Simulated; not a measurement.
This input was run:

```
crystal:
  lattice:
    - [3.0198130342, 0.0, 0.0]
    - [0.0, 3.3659609279, 0.0]
    - [0.0, 0.0, 24.589194275]
  atoms:
    - { symbol: W, position: [0.5, 0.0, 0.3150908507] }
    - { symbol: B, position: [0.0, 0.5, 0.3180628479] }
    - { symbol: B, position: [0.5, 0.5, 0.3740199459] }
    - { symbol: W, position: [0.0, 0.0, 0.4127314357] }
    - { symbol: B, position: [0.5, 0.5, 0.4461152308] }
    - { symbol: B, position: [0.0, 0.5, 0.4826946696] }
    - { symbol: W, position: [0.5, 0.0, 0.523146556] }
    - { symbol: B, position: [0.0, 0.5, 0.5549970639] }
    - { symbol: B, position: [0.5, 0.5, 0.5913352525] }
    - { symbol: W, position: [0.0, 0.0, 0.6239562429] }
    - { symbol: B, position: [0.5, 0.5, 0.6690738626] }
    - { symbol: B, position: [0.0, 0.5, 0.6887760416] }
basis:
  ecutwfc: 420
kpoints:
  mp_grid: { grid: [11, 10, 1] }
  band_path:
    path: [[0.5, 0, 0], [0, 0, 0], [0, 0.5, 0], [0.5, 0.5, 0], [0, 0, 0]]
    npoints: 12
hamiltonian:
  xc: pbe
scf:
  occupations: { method: gaussian, width: 0.1 }
  n_extra_bands: 60
output:
  forces: true
  eigenvalues: true
  populations: true
  fatbands: true
  write_density: true
  write_potential: true
  elf: true
  volumetric_format: npy
magnetization:
  noncollinear: true
  spin_orbit: true
efield:
  axis: 3
  dipole_correction: true
  ramp_width: 0.04
```

Launched with:
```bash
dft run input.yaml --threads 2 --pin off --max-ram 5632MiB --backend cpu --events-out ev --progress --plain --runs-dir out
```

What does the calculation give for the electronic structure? The path is X–Γ–Y–S–Γ.

A metal: 8 spinor bands cross the Fermi level along this path (the two partners of a degenerate pair count as two). Bands cross the Fermi level on every line of the path. At Γ the nearest levels lie 0.26 eV below and 0.17 eV above the Fermi level.

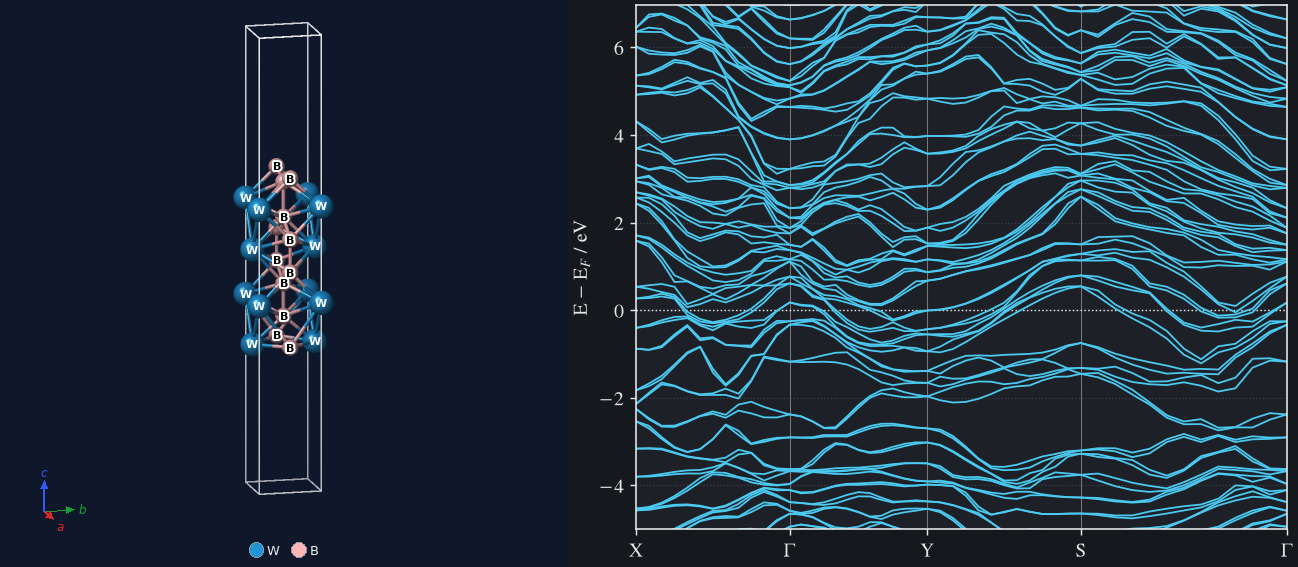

Band structure, beside the structure. Energies are counted from the Fermi level.

Run time: the PBE single point with spin-orbit coupling behind this (12 atoms in its input) took 20 min of wall time on 2 threads of Arm Neoverse V1, with a peak memory of 3.1 GiB. The host was shared, and the program was a development build.
